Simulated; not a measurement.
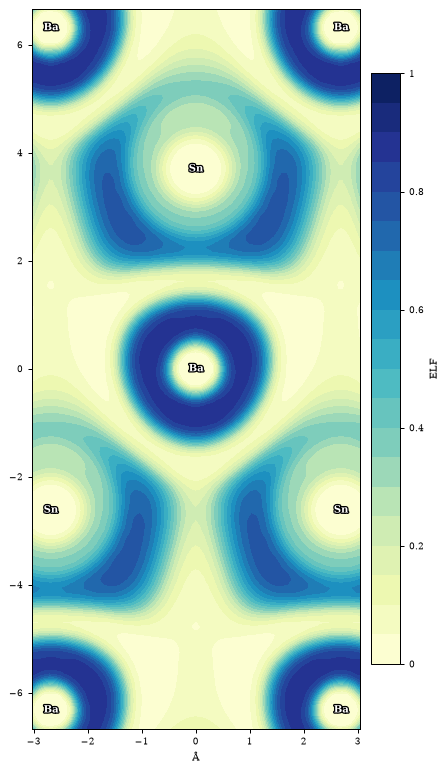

The picture shows: BaSn. ELF on the (001) plane of the conventional cell.

Space group Cmcm.

These are results of DFT r2SCAN, scalar-relativistic, plane waves, PAW, not measurements.

In a PAW calculation such maps are meaningful between the atoms, not at the nuclei.

```xyz
8
Lattice="5.3738 0.0000 0.0000 0.0000 12.6355 0.0000 0.0000 0.0000 4.7072" Properties=species:S:1:pos:R:3 pbc="T T T"
Ba    0.0000    1.6976    1.1768
Ba    2.6869    8.0153    1.1768
Ba    0.0000   10.9379    3.5304
Ba    2.6869    4.6202    3.5304
Sn    0.0000    5.3990    1.1768
Sn    2.6869   11.7167    1.1768
Sn    0.0000    7.2365    3.5304
Sn    2.6869    0.9187    3.5304
```

**Read the bonding off the picture.**

- Atoms in the plane: Ba and Sn.
- Ba–Sn (3.70 Å): the ELF peaks at about 0.65 in the valence shell of Sn, 1.5 Å from its nucleus, and drops to about 0.10 between the two atoms.
- Ba–Sn (3.75 Å): the ELF is about 0.20 at the midpoint; no localised pair shows between them.
- The features right at Ba lie inside the PAW spheres, where the map follows smoothed inner orbitals and isn't to be read closely.

Timing: the r2SCAN single point behind this (4 atoms in its input) took 2.4 min of wall time on one thread of Arm Neoverse V1, with a peak memory of 1.3 GiB. Command: `dft run input.yaml --threads 1 --pin off --max-ram 2560MiB --backend cpu --events-out ev --progress --plain --runs-dir out`. The host was shared with other jobs. The program was a development build.
